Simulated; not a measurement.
# Moving the knobs of a GW run on CsSnBr3 (Pm-3m)

A base run on CsSnBr3 (Pm-3m), then changed inputs.

Method: G0W0 on PBE, plane waves, PAW.

**1. Starting point**

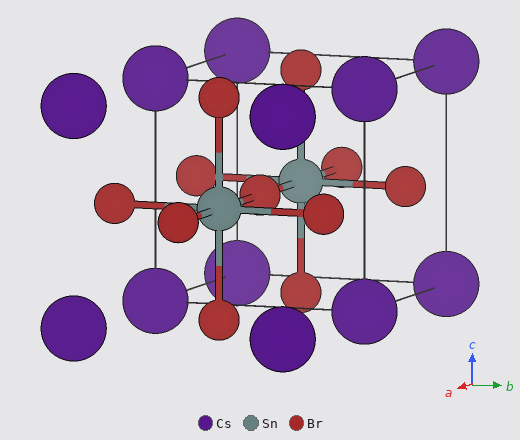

The starting structure, seen slightly off an axis (caesium purple, tin teal, bromine red). 2×1×1 cells are drawn. Some periodic images of atoms are drawn too.

Geometry: measured lattice cell, ions relaxed with PBE; the structure entry is the Materials Project's. The runs that relaxed it are not among those shown. Spin-orbit coupling is left out unless a step names it. The default PAW set here is soft_2. Its files were made with PBE.

**2. The base run: 2×2×2 mesh, 455 empty bands, screening to 102 eV**

G0W0 replaces the xc potential by the self-energy, built once from these orbitals. Only a window of levels is corrected, while the sums run over the empty bands that the input names.

The input, input.yaml:

```yaml
crystal:
  lattice:
    - [5.7956, 0.0, 0.0]
    - [0.0, 5.7956, 0.0]
    - [0.0, 0.0, 5.7956]
  atoms:
    - { symbol: Cs, position: [0.0, 0.0, 0.0] }
    - { symbol: Sn, position: [0.5, 0.5, 0.5] }
    - { symbol: Br, position: [0.5, 0.0, 0.5] }
    - { symbol: Br, position: [0.5, 0.5, 0.0] }
    - { symbol: Br, position: [0.0, 0.5, 0.5] }
kpoints:
  mp_grid: { grid: [2, 2, 2] }
hamiltonian:
  xc: pbe
scf:
  occupations: { method: fixed }
gw:
  n_empty_bands: 455
  ecut_chi: 102
  qp_bands: [v2, c2]
  qp_kpoints: band_edges
  screening: { model: contour_deformation }
```

Command:

```bash
> dft run input.yaml --threads 3 --pin off --max-ram 92160MiB --backend cuda --events-out ev --progress --plain --runs-dir out --devices 1 --max-vram 13GiB  # rebuilt from the run's record
```

Numbers of over 12 decimals in the logs are rounded to 6 here.

The program printed:

```text
GPUs: using 1 of 1 available (devices: 1).
Engine: dft, x86_64-unknown-linux-gnu
Pseudopotentials: kind: paw
Pseudopotential: Cs, paw, valence charge 9, recommended cutoff 420 eV (normal), Cs.paw
Pseudopotential: Sn, paw, valence charge 14, recommended cutoff 420 eV (normal), Sn.paw
Pseudopotential: Br, paw, valence charge 7, recommended cutoff 420 eV (normal), Br.paw
Functional definition: PBE
  parameter kappa = 0.804
  parameter beta = 0.066725
  exchange = pbe_x(kappa = kappa, mu = beta*pi^2/3)
  correlation = pbe_c(beta = beta)
concurrent solve slots: 2 of 3 are kept, ahead of what memory takes: no pass of the eigensolver takes more rounds on 2
device memory: the entry about to start is reckoned to put 1.3 GiB on a device that reports 50.1 GiB free (of which the cap on the GPU budget leaves the run 13.0 GiB)
GPU FFT provider: cuFFT
GPU libraries: cuBLAS 13.8.2, cuFFT 12.4.0, cuSOLVER 12.3.4
Crystal: 5 atoms, lattice volume = 194.668 Å³
Basis set: ecut = 420 eV, 3791 PW (Γ)
Bands: 27, of which v1, the nominal top of the filled ones, is band 22 counted from 1 (21 counted from 0)
Symmetry: 48 space group operations
Space group: Pm-3m (ITA 221), of the structure as read, at distance tolerance 5.8e-5 Å
k-points: 4 of 8
Non-local potential: Cs, projectors of the file, l = 0: 3, l = 1: 2, l = 2: 2, l = 3: 2
Non-local potential: Sn, projectors of the file, l = 0: 2, l = 1: 2, l = 2: 2, l = 3: 2
Non-local potential: Br, projectors of the file, l = 0: 2, l = 1: 2, l = 2: 2
PAW form: soft (Blöchl's): semilocal exchange-correlation on the pseudo side does not see the compensation charge
PAW one-centre angular grid: Cs, 194 points (default); XC on 64 Gauss nodes
PAW one-centre angular grid: Sn, 590 points (default); XC on 64 Gauss nodes
PAW one-centre angular grid: Br, 110 points (default); XC on 64 Gauss nodes
Initial density: superposition of atomic densities (neutral atoms: chi_scale 0, normalization atom), corrected by the library's trained network
Initial wavefunctions: pseudopotential atomic-orbital guess
GPU buffer pool allocated for 64000 grid points (all kernels)
GPU transforms: local potential and band sums: pruned to the plane-wave sphere, on 40×40×40
Functional: x = pbe(κ = 0.804, μ = 0.219515), c = pbe(β = 0.066725)
SCF iter   1: F=—  HF=-20049.863145 eV  |F-HF|=—  |Δ(HF+E_count)|=         —  Δρ=5.71e-3  dr2=8.92e-2  ethr=1.77e-3  ⟨swp⟩=5.8  Hψ=455  notcnv=0  defer=10
preconditioner: auto → Resta (q_TF=auto, 2.129 Å⁻¹)  ε∞=3.7  [insulator: Δε(μ)=0.397 eV  Ē_g=8.234 eV  n_scr=26 (ndim 8)  ℏωp=13.6 eV  f_vac=0.042  ε∞_Penn≈3.7]
SCF iter   2: F=—  HF=-20049.842819 eV  |F-HF|=—  |Δ(HF+E_count)|=   2.03e-2  Δρ=2.82e-3  dr2=2.12e-2  ethr=2.03e-4  ⟨swp⟩=2.0  Hψ=159  notcnv=0  defer=10
[...]
NSCF: frozen V_eff on 4 k-points
G₀W₀ screening: q 1/4
[... further progress lines ...]
SCF converged after 7 iterations
Free energy (F): -20049.837603 eV
Harris-Foulkes:  -20049.837603 eV  (|F-HF|=2.96e-8)
Internal energy: -20049.837603 eV  (E = F + TS)
E sigma→0 (E₀):  -20049.837603 eV
Fermi energy:    4.881106 eV
--- Per-component energies (eV) ---
  E_band       = -279.806151
  E_kinetic    = 730.079615
  E_local      = -2510.606337  (includes V_loc(G=0)·N_el)
  E_nonlocal   = 207.919071
  E_hartree    = 1114.528089
  E_xc         = -1353.476651
  E_vxc        = -536.232282  (∫ρ·V_xc dr)
  E_paw        = -15936.359741  (= ΣΔE_a)
  E_vpaw       = -400.022278  (= ΣTr[D̂ρ^β])
  E_aug_tail   = -0.000002  (compensation charges beyond the density's cutoff)
  E_ewald      = -2301.921647
  E_smearing   = -0.000000  (= −TS)
  E_closure    = -0.000000  (closes the sum)
  Σ components = -20049.837603   (vs F -20049.837603, Δ=0.00e0)
--- Band table (eV) ---
  k-point 0: bands = [... 18 lower, 1.7675, 1.9124, 1.9124, 1.9124, 7.0254, 8.0248, 8.0248, 8.6572, ... 1 higher]
  k-point 1: bands = [... 18 lower, 1.6229, 1.7838, 1.7838, 2.8263, 6.2247, 8.4903, 9.1115, 9.1119, ... 1 higher]
  k-point 2: bands = [... 18 lower, 1.4952, 1.4952, 2.2792, 3.8738, 5.7541, 5.7541, 8.7554, 9.1760, ... 1 higher]
  k-point 3: bands = [... 18 lower, 2.2925, 2.2925, 2.2925, 4.8811, 5.2056, 5.2056, 5.2056, 8.4997, ... 1 higher]
--- G₀W₀: contour deformation, 8 samples at zero and on the imaginary axis and 1 off it, 8 q-points, 455 empty bands' worth ---
  eigenvalues of the whole cell's RPA ε∞ on this k-mesh (on a slab, of 1 + 4πα/V) = 381.5481, 381.5481, 381.5481; static W/v taken at q = 0 is 0.002621
  bands read: the sum over 477 bands ends inside a degenerate multiplet in 2 slots, whose members it reads at an even weight; the widest, k=0: bands 477 to 479 (counted from 1) at 1/3 each
  gw.qp_kpoints: band_edges: 4 of 4 stored k-points solved, in 1 pass; an edge of the gap read off the rows below is read off those points alone
    ik  band        ε_KS         Σx   Σc(E_QP)       V_xc       Z   E_QP_lin       E_QP  E_QP is
     0    21      1.9124   -19.3392     3.0691   -15.4905  0.7170     1.1005     1.1328  root
     0    22      1.9124   -19.3392     3.0691   -15.4905  0.7170     1.1005     1.1328  root
     0    23      7.0254    -3.7686    -3.7255    -7.4034  0.7873     6.9349     6.9346  root
     0    24      8.0248    -3.4420    -3.7058    -7.1571  0.7864     8.0342     8.0342  root
     1    21      1.7838   -19.0169     3.1204   -15.0877  0.7139     0.9399     0.9751  root
     1    22      2.8263   -19.2334     2.1435   -16.5144  0.7278     2.2367     2.2508  root
     1    23      6.2247    -8.6428    -4.0896   -12.9756  0.7435     6.4698     6.4678  root
     1    24      8.4903    -4.7924    -3.8278    -8.6941  0.7781     8.5644     8.5641  root
[...]
3    21      2.2925   -19.6624     3.0415   -15.8267  0.7203     1.4665     1.4983  root
     3    22      4.8811   -19.0605     1.2533   -17.3847  0.7412     4.4535     4.4587  root
     3    23      5.2056    -7.5740    -3.8899   -11.6230  0.7553     5.3654     5.3647  root
     3    24      5.2056    -7.5740    -3.8899   -11.6230  0.7553     5.3654     5.3647  root
```

Elapsed: 12 s, on 1 × NVIDIA H100 80GB HBM3 (shared by 6 runs) with 3 threads of AMD EPYC 7R13 (Zen 3), shared host; peak memory 1.4 GiB.

Reading the cycles: dr2 is the Hartree energy of the density residual (eV), the measure of convergence; HF is the Harris–Foulkes estimate of the energy, which meets the free energy F at convergence.

This step gave:

```
bands summed                                 : 477
RPA ε∞ on this mesh (eigenvalues)            : 381.5, 381.5, 381.5
plane waves in the screening matrix          : 461
q-points in the mesh                         : 8
G0W0 gap on the mesh                         : 0.9060 eV
k of the valence top                         : -0.5, -0.5, -0.5
k of the conduction bottom                   : -0.5, -0.5, -0.5
starting gap on the mesh                     : 0.3245 eV
Z at the valence top                         : 0.7412
Z at the conduction bottom                   : 0.7553
least direct G0W0 gap on the computed points : 0.9060 eV
```

The gap on the mesh goes from 0.32 eV to 0.91 eV, a correction of +0.58 eV. Between the two edge states, bare exchange in place of the xc potential would open the gap by 5.72 eV, and correlation takes back 5.14 eV.

**3. Variant: guard bands**

input.yaml: that of step 2 with these lines changed.

```diff
@@ -18,4 +18,4 @@
 gw:
-  n_empty_bands: 455
-  ecut_chi: 102
+  n_empty_bands: 316
+  ecut_chi: 80
   qp_bands: [v2, c2]
@@ -23 +23,2 @@
   screening: { model: contour_deformation }
+  n_guard_bands: 0
```

The program printed:

```text
GPUs: using 1 of 1 available (devices: 1).
[...]
GPU FFT provider: cuFFT
GPU libraries: cuBLAS 13.8.2, cuFFT 12.4.0, cuSOLVER 12.3.4
Crystal: 5 atoms, lattice volume = 194.668 Å³
Basis set: ecut = 420 eV, 3791 PW (Γ)
Bands: 27, of which v1, the nominal top of the filled ones, is band 22 counted from 1 (21 counted from 0)
[... 1 set-up line as in the run before ...]
[...]
k-points: 4 of 8
[...]
GPU buffer pool allocated for 64000 grid points (all kernels)
[...]
SCF iter   1: F=—  HF=-20049.863145 eV  |F-HF|=—  |Δ(HF+E_count)|=         —  Δρ=5.71e-3  dr2=8.92e-2  ethr=1.77e-3  ⟨swp⟩=5.8  Hψ=455  notcnv=0  defer=10
[...]
SCF iter   7: F=-20049.837603 eV  HF=-20049.837603 eV  |F-HF|=2.96e-8  |Δ(HF+E_count)|=   3.47e-7  Δρ=2.56e-6  dr2=1.59e-8  ethr=2.27e-10  ⟨swp⟩=11.2  Hψ=533  notcnv=0
SCF 1 converged in 7 iterations: F = -20049.837603 eV  dr2 = 1.59e-8
[...]
NSCF: frozen V_eff on 4 k-points
[...]
G₀W₀ screening: q 1/4
[... further progress lines ...]
SCF converged after 7 iterations
Free energy (F): -20049.837603 eV
[...]
Internal energy: -20049.837603 eV  (E = F + TS)
E sigma→0 (E₀):  -20049.837603 eV
Fermi energy:    4.881106 eV
[...]
--- Band table (eV) ---
  k-point 0: bands = [... 18 lower, 1.7675, 1.9124, 1.9124, 1.9124, 7.0254, 8.0248, 8.0248, 8.6572, ... 1 higher]
  k-point 1: bands = [... 18 lower, 1.6229, 1.7838, 1.7838, 2.8263, 6.2247, 8.4903, 9.1115, 9.1119, ... 1 higher]
  k-point 2: bands = [... 18 lower, 1.4952, 1.4952, 2.2792, 3.8738, 5.7541, 5.7541, 8.7554, 9.1760, ... 1 higher]
  k-point 3: bands = [... 18 lower, 2.2925, 2.2925, 2.2925, 4.8811, 5.2056, 5.2056, 5.2056, 8.4997, ... 1 higher]
[...]
0    21      1.9124   -19.3392     3.1718   -15.4905  0.7181     1.2131     1.2356  root
     0    22      1.9124   -19.3392     3.1718   -15.4905  0.7181     1.2131     1.2356  root
     0    23      7.0254    -3.7686    -3.7010    -7.4034  0.7876     6.9592     6.9591  root
     0    24      8.0248    -3.4420    -3.6732    -7.1571  0.7867     8.0668     8.0667  root
     1    21      1.7838   -19.0169     3.2186   -15.0877  0.7154     1.0479     1.0732  root
     1    22      2.8263   -19.2334     2.2641   -16.5144  0.7294     2.3632     2.3715  root
     1    23      6.2247    -8.6428    -3.9968   -12.9756  0.7443     6.5646     6.5606  root
     1    24      8.4903    -4.7924    -3.7838    -8.6941  0.7787     8.6086     8.6082  root
[...]
3    21      2.2925   -19.6624     3.1492   -15.8267  0.7219     1.5838     1.6060  root
     3    22      4.8811   -19.0605     1.3979   -17.3847  0.7432     4.6012     4.6032  root
     3    23      5.2056    -7.5740    -3.8147   -11.6230  0.7559     5.4417     5.4400  root
     3    24      5.2056    -7.5740    -3.8147   -11.6230  0.7559     5.4417     5.4400  root
```

Run time: 9 s. Hardware: 1 × NVIDIA H100 80GB HBM3 (shared by 6 runs) with 3 threads; peak memory 1.3 GiB; 13 s of CPU time.

The G0W0 gap on the mesh is 0.837 eV.

Against the base:

```
              setting  base  variant
          empty bands   455      316
screening cutoff (eV)   102       80
        n guard bands     -        0
```

```
                                    quantity  variant   base
                    starting gap on the mesh    0.325  0.325
                        G0W0 gap on the mesh    0.837  0.906
least direct G0W0 gap on the computed points    0.837  0.906
                        Z at the valence top    0.743  0.741
                  Z at the conduction bottom    0.756  0.755
```

**4. Variant: larger pair-density box**

input.yaml: that of step 3 with these lines changed.

```diff
@@ -18,4 +18,4 @@
 gw:
-  n_empty_bands: 316
-  ecut_chi: 80
+  n_empty_bands: 442
+  ecut_chi: 100
   qp_bands: [v2, c2]
@@ -23,2 +23,2 @@
   screening: { model: contour_deformation }
-  n_guard_bands: 0
+  ecutfock_ratio: 2
```

The program printed:

```text
GPUs: using 1 of 1 available (devices: 1).
[...]
GPU FFT provider: cuFFT
GPU libraries: cuBLAS 13.8.2, cuFFT 12.4.0, cuSOLVER 12.3.4
Crystal: 5 atoms, lattice volume = 194.668 Å³
Basis set: ecut = 420 eV, 3791 PW (Γ)
Bands: 27, of which v1, the nominal top of the filled ones, is band 22 counted from 1 (21 counted from 0)
[... 1 set-up line as in the run before ...]
[...]
k-points: 4 of 8
[...]
GPU buffer pool allocated for 64000 grid points (all kernels)
[...]
SCF iter   1: F=—  HF=-20049.863145 eV  |F-HF|=—  |Δ(HF+E_count)|=         —  Δρ=5.71e-3  dr2=8.92e-2  ethr=1.77e-3  ⟨swp⟩=5.8  Hψ=455  notcnv=0  defer=10
[...]
SCF iter   7: F=-20049.837603 eV  HF=-20049.837603 eV  |F-HF|=2.96e-8  |Δ(HF+E_count)|=   3.47e-7  Δρ=2.56e-6  dr2=1.59e-8  ethr=2.27e-10  ⟨swp⟩=11.2  Hψ=533  notcnv=0
SCF 1 converged in 7 iterations: F = -20049.837603 eV  dr2 = 1.59e-8
[...]
G₀W₀ screening: q 1/4
[... further progress lines ...]
SCF converged after 7 iterations
Free energy (F): -20049.837603 eV
[...]
Internal energy: -20049.837603 eV  (E = F + TS)
E sigma→0 (E₀):  -20049.837603 eV
Fermi energy:    4.881106 eV
[...]
--- Band table (eV) ---
  k-point 0: bands = [... 18 lower, 1.7675, 1.9124, 1.9124, 1.9124, 7.0254, 8.0248, 8.0248, 8.6572, ... 1 higher]
  k-point 1: bands = [... 18 lower, 1.6229, 1.7838, 1.7838, 2.8263, 6.2247, 8.4903, 9.1115, 9.1119, ... 1 higher]
  k-point 2: bands = [... 18 lower, 1.4952, 1.4952, 2.2792, 3.8738, 5.7541, 5.7541, 8.7554, 9.1760, ... 1 higher]
  k-point 3: bands = [... 18 lower, 2.2925, 2.2925, 2.2925, 4.8811, 5.2056, 5.2056, 5.2056, 8.4997, ... 1 higher]
[...]
0    21      1.9124   -19.3392     3.0783   -15.4905  0.7171     1.1108     1.1421  root
     0    22      1.9124   -19.3392     3.0783   -15.4905  0.7171     1.1108     1.1421  root
     0    23      7.0254    -3.7686    -3.7242    -7.4034  0.7874     6.9362     6.9359  root
     0    24      8.0248    -3.4420    -3.7036    -7.1571  0.7864     8.0363     8.0363  root
     1    21      1.7838   -19.0169     3.1292   -15.0877  0.7140     0.9497     0.9839  root
     1    22      2.8263   -19.2334     2.1539   -16.5144  0.7280     2.2477     2.2612  root
     1    23      6.2247    -8.6428    -4.0830   -12.9756  0.7436     6.4766     6.4745  root
     1    24      8.4903    -4.7924    -3.8244    -8.6941  0.7782     8.5678     8.5676  root
[...]
3    21      2.2925   -19.6624     3.0513   -15.8267  0.7204     1.4772     1.5081  root
     3    22      4.8811   -19.0605     1.2655   -17.3847  0.7413     4.4659     4.4708  root
     3    23      5.2056    -7.5740    -3.8849   -11.6230  0.7553     5.3705     5.3697  root
     3    24      5.2056    -7.5740    -3.8849   -11.6230  0.7553     5.3705     5.3697  root
```

The job ended after 12 s (1 × NVIDIA H100 80GB HBM3 (shared by 6 runs) with 3 threads; peak memory 1.4 GiB).

The G0W0 gap on the mesh is 0.899 eV.

Against the base:

```
              setting  base  variant
          empty bands   455      442
screening cutoff (eV)   102      100
       ecutfock ratio     -        2
```

```
                                    quantity  variant   base
                    starting gap on the mesh    0.325  0.325
                        G0W0 gap on the mesh    0.899  0.906
least direct G0W0 gap on the computed points    0.899  0.906
                        Z at the valence top    0.741  0.741
                  Z at the conduction bottom    0.755  0.755
```

**5. Results**

```
base                    : 0.91 eV, 12 s
guard bands             : 0.84 eV, 9 s
larger pair-density box : 0.90 eV, 12 s
```

Guard bands: the gap moves by −0.07 eV. The variant differs from the base in empty bands, screening cutoff and n guard bands together, so the change can't be laid to one of them. Larger pair-density box: the gap moves by −0.01 eV. The variant differs from the base in empty bands, screening cutoff and ecutfock ratio together, so the change can't be laid to one of them. All runs here use a coarse mesh and modest cutoffs; they test settings and are not final values. The 2×2×2 mesh is coarse for this cell (its supercell is 12 Å along the shortest edge). The RPA ε∞ on it, from the PBE start, is 381.55; such meshes misread the long-range screening, most where the gap is narrow. This is the ideal cubic cell; many perovskites, halides above all, are cubic only on average, and local tilts or off-centring can widen the gap. On this mesh the RPA ε∞ passes 90, more than nearly any semiconductor shows; a coarse mesh does this where one point with a narrow direct gap carries much weight. The screening is then too strong, and the G0W0 gap should not be taken as the material's. The many-body steps are scalar-relativistic: spin-orbit coupling is not in them.

[Paths, hosts, dates, memory and timing lines, banners, echoed tables and standing remarks are left out of the program output.]

[Logs are printed without paths, hosts, clocks, repeated set-up lines and the standing remarks that a program may print on its own settings, such as how far it seeks lower states.]

[Runs of the session that timed out or met a known fault of the program may be left out.]

[Cells called generated may have been cut or substituted from an entry of the Crystallography Open Database or the Materials Project.]

[Hosts, paths, dates, database ids (printed as entryN), source tags and the programs' standing remarks are cut or masked in the printed files.]
